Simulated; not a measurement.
# Direct or indirect: AlTlTe2 (I-4m2)

```cif
data_structure
_symmetry_space_group_name_H-M 'P 1'
_symmetry_Int_Tables_number 1
_cell_length_a 8.0520
_cell_length_b 8.0520
_cell_length_c 8.0520
_cell_angle_alpha 149.722
_cell_angle_beta 149.722
_cell_angle_gamma 43.350
_cell_volume 132.36
loop_
_atom_site_label
_atom_site_type_symbol
_atom_site_fract_x
_atom_site_fract_y
_atom_site_fract_z
_atom_site_occupancy
Tl1 Tl 0.00000 0.00000 0.00000 1
Te1 Te 0.35947 0.35947 0.00000 1
Te2 Te 0.64053 0.64053 0.00000 1
Al1 Al 0.25000 0.75000 0.50000 1
```

Method: PBE, independent particles, without spin-orbit coupling, line width 0.2 eV (Gaussian). The band structure gives a fundamental gap of 0.41 eV. The spectrum of vertical transitions near the edge:

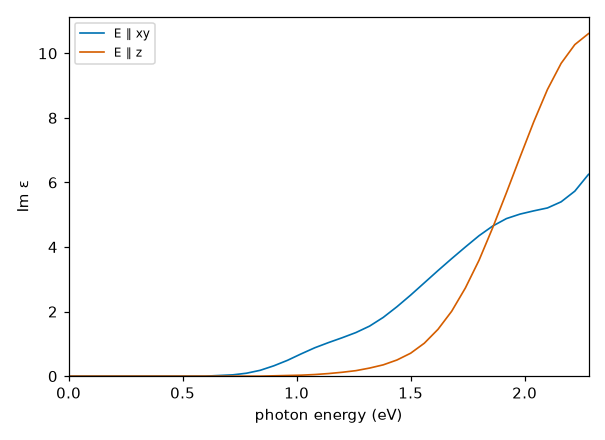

(1) Is the gap direct or indirect, and about where do vertical transitions set in?

## Answers

(1) Indirect, by the band path, whose least direct gap is 0.98 eV. The curves fit this: they stay near zero above 0.41 eV and rise only from about 1.0 eV, though a forbidden direct transition would look alike. Lines are broadened by 0.2 eV, which spreads the edge, and phonons, which would give weak absorption from the fundamental gap up, are left out.

Note: cells built here by substitution need not match a known phase.

Run times and hardware (PBE, AlTlTe2, 4 atoms, k-mesh 8×8×8, cutoff 420 eV), all on 4 threads of Arm Neoverse V2, shared host:

| run | dense mesh | wall time |
| --- | --- | --- |
| cell relaxation | – | 25 s |
| SCF and bands | – | 12 s |
| SCF and optical response | 12×12×12 | 3.2 min |

[Logs are printed without paths, hosts, clocks, repeated set-up lines and the standing remarks that a program may print on its own settings, such as how far it seeks lower states.]
